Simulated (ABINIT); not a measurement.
# A GW chain in ABINIT: AlP (F-43m), part 2 of 2

How does a plane-wave GW calculation on AlP (F-43m) run from the first input to the gap?

ABINIT 10.8.3; LDA and many-body steps on it, plane waves. Known limits of the many-body steps: not at the basis limit; coarse k mesh.

So far. Step 2 (Ground state): The gap is indirect, with the least direct gap 1.56 eV higher. Step 3 (Bands along the symmetry lines): The gap is 1.463 eV, as in the run before at this level.

## (4) Empty states on the mesh, 4×4×4 mesh, 166 bands

Level of this step: DFT, LDA, plane waves, norm-conserving pseudopotentials (ABINIT).

The sums over transitions need many empty states on a uniform mesh; this step solves for them.

Input file run.abi:

```
acell 3*1.0 Angstrom
rprim 
  -0.000000000000 2.736483713000 2.736483713000
  2.736483713000 -0.000000000000 2.736483713000
  2.736483713000 2.736483713000 -0.000000000000
ntypat 2
znucl 13 15
natom 2
typat 1 2
xred 
  0.000000000000 0.000000000000 0.000000000000
  0.750000000000 0.750000000000 0.750000000000
pp_dirpath "pseudos"
pseudos "Al.upf, P.upf"
ecut 18
ngkpt 4 4 4
nshiftk 1
shiftk 0 0 0
kptopt 1
chksymbreak 0
irdden 1
istwfk *1
nband 166
prtvol 0
optdriver 6
gwr_task "HDIAGO"
paral_kgb 0
occopt 1
indata_prefix "in"
outdata_prefix "out"
tmpdata_prefix "tmp"
```

On the command line:

```console
$ OMP_NUM_THREADS=1 mpirun -n 8 abinit run.abi > log
```

Numbers of over 12 decimals in the logs are rounded to 6 here.

The log of the run:

```text
[banner, memory and clock lines left out]
.Version 10.8.3 of ABINIT. v10.8.2 released Aug 2026.

 Symmetries : space group F-4 3 m (#216); Bravais cF (face-center cubic)
[... echo of the input left out ...]
== DATASET  1 ==================================================================
-   mpi_nproc: 8, omp_nthreads: 1 (-1 if OMP is not activated)

--- !DatasetInfo
iteration_state: {dtset: 1, }
dimensions: {natom: 2, nkpt: 8, mband: 166, nsppol: 1, nspinor: 1, nspden: 1, mpw: 1036, }
cutoff_energies: {ecut:  18.0, pawecutdg:  -1.0, }
electrons: {nelect:   8.00000000E+00, charge:   0.00000000E+00, occopt:   1.00000000E+00, tsmear:   1.00000000E-02, }

.Using double precision arithmetic; gwpc =  8

- Reading GS density from: in_DEN

--- Pseudopotential description ------------------------------------------------
- Al Generated using ONCVPSP code by D. R. Hamann
- 13.00000   3.00000  180309                  znucl, zion, pspdat
12 -1012 2 -1 1854                            pspcod,pspxc,lmax,lloc,mmax
     nproj     2     2     2
  pspatm : epsatm=    0.57439143
         --- l  ekb(1:nproj) -->
             0    5.725870    0.726131
             1    6.190420    0.914022
             2   -4.229503   -0.925599
 pspatm: atomic psp has been read  and splines computed

- P Generated using ONCVPSP code by D. R. Hamann
- 15.00000   5.00000  180309                  znucl, zion, pspdat
12 -1012 2 -1 1298                            pspcod,pspxc,lmax,lloc,mmax
     nproj     2     2     2
  pspatm : epsatm=    7.03163270
         --- l  ekb(1:nproj) -->
             0    6.795192    1.078292
             1    3.452929    0.907117
             2   -3.024864   -0.802189
 pspatm: atomic psp has been read  and splines computed

   6.08481930E+01                                ecore*ucvol(ha*bohr**3)

 Total charge density [el/Bohr^3]
)     Maximum=    1.2375E-01  at reduced coord.    0.8000    0.8333    0.8333
)     Minimum=    1.3567E-03  at reduced coord.    0.0000    0.0000    0.0000
   Integrated=    8.0000E+00

 === KS gaps after direct diagonalization ===
 Indirect band gap semiconductor
 Fundamental gap:     1.463 (eV)
   VBM:     4.028 (eV) at k: [ 0.0000E+00,  0.0000E+00,  0.0000E+00]
   CBM:     5.491 (eV) at k: [ 5.0000E-01,  5.0000E-01,  0.0000E+00]
 Direct gap:         3.027 (eV) at k: [ 0.0000E+00,  0.0000E+00,  0.0000E+00]

== END DATASET(S) ==============================================================

 -outvars: echo values of variables after computation  --------
           etotal      0.0000000000E+00
            nband         166
             nkpt           8
          spgroup         216
 [... the other variables as echoed above ...]

 Calculation completed.
```

Run time: 3.2 s. Hardware: 8 MPI ranks of AMD EPYC 7B13 (Zen 3), shared host; peak memory 0.78 GiB.

This step gave:

* gap: 1.463 eV
* k of the valence top: 0, 0, 0
* k of the conduction bottom: 0.5, 0.5, 0
* least direct gap: 3.027 eV
* k points computed: 8
* lowest point of the top converged band, above the valence top: 125.7928 eV

On this mesh the gap is 1.463 eV.

## (5) Screening, 4×4×4 mesh, 158 bands, screening to 264 eV

The RPA dielectric matrix is built and inverted for each q.

This step: RPA screening on LDA, plane waves, norm-conserving pseudopotentials.

run.abi: that of step 4 with these lines changed.

```diff
@@ -20,10 +20,11 @@
 chksymbreak 0
-irdden 1
 istwfk *1
-nband 166
-prtvol 0
-optdriver 6
-gwr_task "HDIAGO"
-paral_kgb 0
 occopt 1
+irdwfk 1
+optdriver 3
+nband 158
+ecuteps 9.7
+inclvkb 2
+awtr 1
+symchi 1
 indata_prefix "in"
```

The log of the run:

```text
.Version 10.8.3 of ABINIT. v10.8.2 released Aug 2026.

 Symmetries : space group F-4 3 m (#216); Bravais cF (face-center cubic)
[... echo of the input left out ...]
== DATASET  1 ==================================================================
-   mpi_nproc: 8, omp_nthreads: 1 (-1 if OMP is not activated)

--- !DatasetInfo
iteration_state: {dtset: 1, }
dimensions: {natom: 2, nkpt: 8, mband: 158, nsppol: 1, nspinor: 1, nspden: 1, mpw: 1036, }
cutoff_energies: {ecut:  18.0, pawecutdg:  -1.0, }
electrons: {nelect:   8.00000000E+00, charge:   0.00000000E+00, occopt:   1.00000000E+00, tsmear:   1.00000000E-02, }

 SCREENING: Calculation of the susceptibility and dielectric matrices

 Based on a program developped by R.W. Godby, V. Olevano, G. Onida, and L. Reining.
 Incorporated in ABINIT by V. Olevano, G.-M. Rignanese, and M. Torrent.
.Using double precision arithmetic ; gwpc =  8

[... cell and pseudopotentials left out ...]
--------------------------------------------------------------------------------

 ==== K-mesh for the wavefunctions ====
 Number of points in the irreducible wedge :     8
[... list of points left out ...]
 Together with 24 symmetry operations and time-reversal symmetry
 yields    64 points in the full Brillouin Zone.

 ==== Q-mesh for the screening function ====
 Number of points in the irreducible wedge :     8
[... list of points left out ...]
 Together with 24 symmetry operations and time-reversal symmetry
 yields    64 points in the full Brillouin Zone.

 setmesh: FFT mesh size selected  =    25x   25x   25
          total number of points  =        15625

 vcoul_init : cutoff-mode = AUXILIARY_FUNCTION
 q-points for optical limit:   1
     1)      0.000010    0.000020    0.000030

- screening: taking advantage of time-reversal symmetry
- Maximum band index for partially occupied states nbvw = 4
- Remaining bands to be divided among processors   nbcw = 154
- Number of bands treated by each node ~19

 Number of electrons calculated from density =    8.0000; Expected =    8.0000
 average of density, n =  0.028926
 r_s =    2.0209
 omega_plasma =   16.4058 [eV]

 calculating chi0 at frequencies [eV] :
  1    0.000000E+00    0.000000E+00
  2    0.000000E+00    1.640582E+01

--------------------------------------------------------------------------------
  q-point number  1        q = ( 0.000000, 0.000000, 0.000000) [r.l.u.]
--------------------------------------------------------------------------------
[... chi0 elements left out ...]
 For q-point:  0.000010 0.000020 0.000030
  dielectric constant =  11.5665
  dielectric constant without local fields =  13.1259

  Average fulfillment of the sum rule on Im[epsilon] for q-point    1 :     91.62  [%]
[... wings left out ...]
  q-point number  2        q = ( 0.250000, 0.000000, 0.000000) [r.l.u.]
--------------------------------------------------------------------------------
[... chi0 elements left out ...]
  Average fulfillment of the sum rule on Im[epsilon] for q-point    2 :     93.13  [%]

 [... 6 further q-points ...]
```

Elapsed: 7.8 s, on 8 MPI ranks; peak memory 1 GiB; 61 s of CPU time.

This step gave:

| Property | Result |
| --- | --- |
| ε∞ with local fields, on this mesh, along the program's q direction | 11.57 |
| the same without local fields | 13.13 |
| plasma frequency | 16.41 eV |
| plane waves in the screening matrix | 411 |

Local fields lower ε∞ by 12 %. On a Γ-centred mesh this coarse the value itself is usually too large, while a short band sum pulls it down.

## (6) Self-energy, 4×4×4 mesh, 158 bands, screening to 264 eV

The self-energy is evaluated for the states that the input lists, and the levels follow from it, in one-shot runs by the linearised quasiparticle equation.

This step: G0W0 on LDA, plane waves, norm-conserving pseudopotentials.

run.abi: that of step 5 with these lines changed.

```diff
@@ -23,8 +23,19 @@
 irdwfk 1
-optdriver 3
+optdriver 4
 nband 158
+gwcalctyp 0
+ecutsigx 18
+symsigma 1
+nkptgw 3
+kptgw 
+  0.0000000000 0.0000000000 0.0000000000
+  0.5000000000 0.5000000000 0.0000000000
+  0.5000000000 0.0000000000 0.0000000000
+bdgw 
+  2 8
+  3 6
+  3 7
 ecuteps 9.7
-inclvkb 2
-awtr 1
-symchi 1
+irdscr 1
+ppmodel 1
 indata_prefix "in"
```

The log of the run:

```text
.Version 10.8.3 of ABINIT. v10.8.2 released Aug 2026.

 Symmetries : space group F-4 3 m (#216); Bravais cF (face-center cubic)
[... echo of the input left out ...]
== DATASET  1 ==================================================================
-   mpi_nproc: 8, omp_nthreads: 1 (-1 if OMP is not activated)

--- !DatasetInfo
iteration_state: {dtset: 1, }
dimensions: {natom: 2, nkpt: 8, mband: 158, nsppol: 1, nspinor: 1, nspden: 1, mpw: 1036, }
cutoff_energies: {ecut:  18.0, pawecutdg:  -1.0, }
electrons: {nelect:   8.00000000E+00, charge:   0.00000000E+00, occopt:   1.00000000E+00, tsmear:   1.00000000E-02, }

 SIGMA: Calculation of the GW corrections

 Based on a program developped by R.W. Godby, V. Olevano, G. Onida, and L. Reining.
 Incorporated in ABINIT by V. Olevano, G.-M. Rignanese, and M. Torrent.
.Using double precision arithmetic ; gwpc =  8

[... cell and pseudopotentials left out ...]
--------------------------------------------------------------------------------

 ==== K-mesh for the wavefunctions ====
 Number of points in the irreducible wedge :     8
[... list of points left out ...]
 Together with 24 symmetry operations and time-reversal symmetry
 yields    64 points in the full Brillouin Zone.

 ==== Q-mesh for screening function ====
 Number of points in the irreducible wedge :     8
[... list of points left out ...]
 Together with 24 symmetry operations and time-reversal symmetry
 yields    64 points in the full Brillouin Zone.

 vcoul_init : cutoff-mode = AUXILIARY_FUNCTION
 q-points for optical limit:   1
     1)      0.000010    0.000020    0.000030
 setmesh: FFT mesh size selected  =    27x   27x   27
          total number of points  =        19683

 Number of electrons calculated from density =    8.0000; Expected =    8.0000
 average of density, n =  0.028926
 r_s =    2.0209
 omega_plasma =   16.4058 [eV]

 === KS Band Gaps ===
  >>>> For spin  1
   Minimum direct gap =   3.0274 [eV], located at k-point      :   0.0000  0.0000  0.0000
   Fundamental gap    =   1.4634 [eV], Top of valence bands at :   0.0000  0.0000  0.0000
                                       Bottom of conduction at :   0.5000  0.5000  0.0000
 SIGMA fundamental parameters:
 PLASMON POLE MODEL  1
 number of plane-waves for SigmaX                  965
 number of plane-waves for SigmaC and W            411
 number of plane-waves for wavefunctions           965
 number of bands                                   158
 number of independent spin polarizations            1
 number of spinorial components                      1
 number of k-points in IBZ                           8
 number of q-points in IBZ                           8
 number of symmetry operations                      24
 number of k-points in BZ                           64
 number of q-points in BZ                           64
 number of frequencies for dSigma/dE                 9
 frequency step for dSigma/dE [eV]                0.25
 number of omega for Sigma on real axis              0
 max omega for Sigma on real axis  [eV]           0.00
 zcut for avoiding poles [eV]                     0.10

 EPSILON^-1 parameters (SCR file):
 dimension of the eps^-1 matrix on file            411
 dimension of the eps^-1 matrix used               411
 number of plane-waves for wavefunctions           965
 number of bands                                   158
 number of q-points in IBZ                           8
 number of frequencies                               2
 number of real frequencies                          1
 number of imag frequencies                          1

 matrix elements of self-energy operator (all in [eV])

 Perturbative Calculation

--- !SelfEnergy_ee
iteration_state: {dtset: 1, }
kpoint     : [   0.000,    0.000,    0.000, ]
spin       : 1
KS_gap     :    3.027
QP_gap     :    3.991
Delta_QP_KS:    0.963
data: !SigmaeeData |
     Band     E0 <VxcDFT>   SigX SigC(E0)      Z dSigC/dE  Sig(E)    E-E0       E
        2   4.028 -11.793 -14.116   1.272   0.763  -0.310 -12.595  -0.802   3.226
        3   4.028 -11.793 -14.116   1.272   0.763  -0.310 -12.595  -0.802   3.226
        4   4.028 -11.793 -14.116   1.272   0.763  -0.310 -12.595  -0.802   3.226
        5   7.055 -10.156  -5.568  -4.380   0.776  -0.288  -9.995   0.161   7.216
        6   8.493  -9.557  -4.888  -4.386   0.775  -0.291  -9.338   0.219   8.712
        7   8.493  -9.557  -4.888  -4.386   0.775  -0.291  -9.338   0.219   8.712
        8   8.493  -9.557  -4.888  -4.386   0.775  -0.291  -9.338   0.219   8.712

--- !SelfEnergy_ee
iteration_state: {dtset: 1, }
kpoint     : [   0.500,    0.500,    0.000, ]
spin       : 1
KS_gap     :    3.568
QP_gap     :    4.584
Delta_QP_KS:    1.016
data: !SigmaeeData |
     Band     E0 <VxcDFT>   SigX SigC(E0)      Z dSigC/dE  Sig(E)    E-E0       E
        3   1.923 -10.903 -13.992   1.962   0.754  -0.326 -11.753  -0.850   1.073
        4   1.923 -10.903 -13.992   1.962   0.754  -0.326 -11.753  -0.850   1.073
        5   5.491  -8.435  -4.473  -3.753   0.793  -0.261  -8.269   0.166   5.657
        6   6.366  -9.092  -4.934  -3.849   0.788  -0.268  -8.848   0.244   6.610

--- !SelfEnergy_ee
iteration_state: {dtset: 1, }
kpoint     : [   0.500,    0.000,    0.000, ]
spin       : 1
KS_gap     :    3.394
QP_gap     :    4.420
Delta_QP_KS:    1.027
data: !SigmaeeData |
     Band     E0 <VxcDFT>   SigX SigC(E0)      Z dSigC/dE  Sig(E)    E-E0       E
        3   3.263 -11.490 -14.100   1.521   0.760  -0.316 -12.317  -0.827   2.436
        4   3.263 -11.490 -14.100   1.521   0.760  -0.316 -12.317  -0.827   2.436
        5   6.657  -9.647  -5.329  -4.063   0.782  -0.279  -9.448   0.200   6.856
        6   8.763  -9.277  -4.490  -4.442   0.778  -0.286  -9.009   0.268   9.031
        7   8.763  -9.277  -4.490  -4.442   0.778  -0.286  -9.009   0.268   9.031

== END DATASET(S) ==============================================================
================================================================================

 -outvars: echo values of variables after computation  --------
           etotal      0.0000000000E+00
            nband         158
             nkpt           8
          spgroup         216
 [... the other variables as echoed above ...]

 Calculation completed.
```

Run time: 29 s. Hardware: 8 MPI ranks; peak memory 1.6 GiB.

Numbers from this step:

```
G0W0 gap on the points computed              : 2.431 eV
starting gap on the mesh                     : 1.463 eV
k of the valence top                         : 0, 0, 0
k of the conduction bottom                   : 0.5, 0.5, 0
Z at the valence top                         : 0.763
Z at the conduction bottom                   : 0.793
least direct G0W0 gap on the computed points : 3.99 eV
```

The gap on the mesh goes from 1.46 eV to 2.43 eV, a correction of +0.97 eV.

Limits: finite bands, cutoff and mesh; coarse k mesh. v1 is the top filled band, c1 the lowest empty one. The levels before and after the correction (eV, zero at the valence-band top of each column):

|  | conduction bottom | valence top |
| --- | --- | --- |
| Kohn-Sham | 1.46 | 0.00 |
| G0W0 | 2.43 | 0.00 |

|  | level | energy (eV) |
| --- | --- | --- |
| Kohn-Sham | Γ v3-v1 | 0.000 |
| Kohn-Sham | Γ c1 | 3.027 |
| Kohn-Sham | Γ c2-c4 | 4.465 |
| Kohn-Sham | (0.5 0.5 0) v2-v1 | -2.105 |
| Kohn-Sham | (0.5 0.5 0) c1 | 1.463 |
| Kohn-Sham | (0.5 0.5 0) c2 | 2.339 |
| G0W0 | Γ v3-v1 | 0.000 |
| G0W0 | Γ c1 | 3.990 |
| G0W0 | Γ c2-c4 | 5.486 |
| G0W0 | (0.5 0.5 0) v2-v1 | -2.153 |
| G0W0 | (0.5 0.5 0) c1 | 2.431 |
| G0W0 | (0.5 0.5 0) c2 | 3.384 |

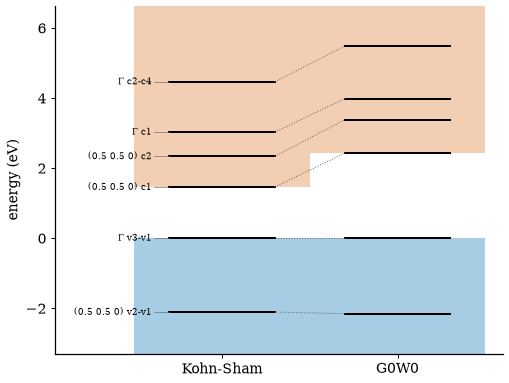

Levels before and after the correction. Shaded: valence and conduction bands.

## (7) Where the time went

Times are wall times on 8 MPI ranks of AMD EPYC 7B13 (Zen 3), shared host, good to a factor of about two.

| step | time | share | memory (GiB) |
| --- | --- | --- | --- |
| ground state | 2.7 s | 6 % | 0.08 |
| bands along the symmetry lines | 3.3 s | 7 % | 0.49 |
| empty states on the mesh | 3.2 s | 7 % | 0.78 |
| screening | 7.8 s | 17 % | 1.0 |
| self-energy | 29 s | 63 % | 1.6 |

## (8) What came out

| Property | Result |
| --- | --- |
| LDA gap | 1.46 eV, indirect |
| G0W0 gap on the mesh | 2.43 eV |
| GW settings | 4×4×4 mesh, 158 bands, screening to 264 eV, Godby-Needs plasmon pole |
| known limits | not at the basis limit; coarse k mesh |

In words: G0W0 moves the gap on the mesh from 1.46 eV to 2.43 eV (+0.97 eV), with Z of 0.76 and 0.79 at the edges. Local fields lower the RPA ε∞ on this mesh from 13.13 to 11.57; a Γ-centred mesh this coarse tends to raise both, most where the direct gap is narrow, while a short band sum lowers them. Only 3 of the mesh's irreducible points were corrected, so a valley elsewhere could overtake. The dearest step here is «self-energy». Bands and cutoff are finite, so the gap is not at the basis limit. The miss can reach some tenths of an eV and take either sign; the mesh is an error of its own. In the G0W0 run levels were corrected at 3 k points alone, so a gap called «on the mesh» is the least over those, and an edge elsewhere would be missed. The 4×4×4 mesh is coarse for this cell, which bears on the long-range parts of exchange and screening.

[Paths, hosts, dates, memory and timing lines, banners, echoed tables and standing remarks are left out of the program output.]

[Logs are printed without paths, hosts, clocks, repeated set-up lines and the standing remarks that a program may print on its own settings, such as how far it seeks lower states.]

[Runs of the session that timed out or met a known fault of the program may be left out.]

[Hosts, paths, dates, database ids (printed as entryN), source tags and the programs' standing remarks are cut or masked in the printed files.]

[G0W0 gaps are taken among the corrected bands and points alone; a level outside them can change the order at an edge.]

[Where the unnamed code stands beside ABINIT at settings called matched, ABINIT's density can come from a denser mesh and the files from another edition; pairs whose starting gaps differed by over 0.03 eV were left out, so agreement reads better than it is.]
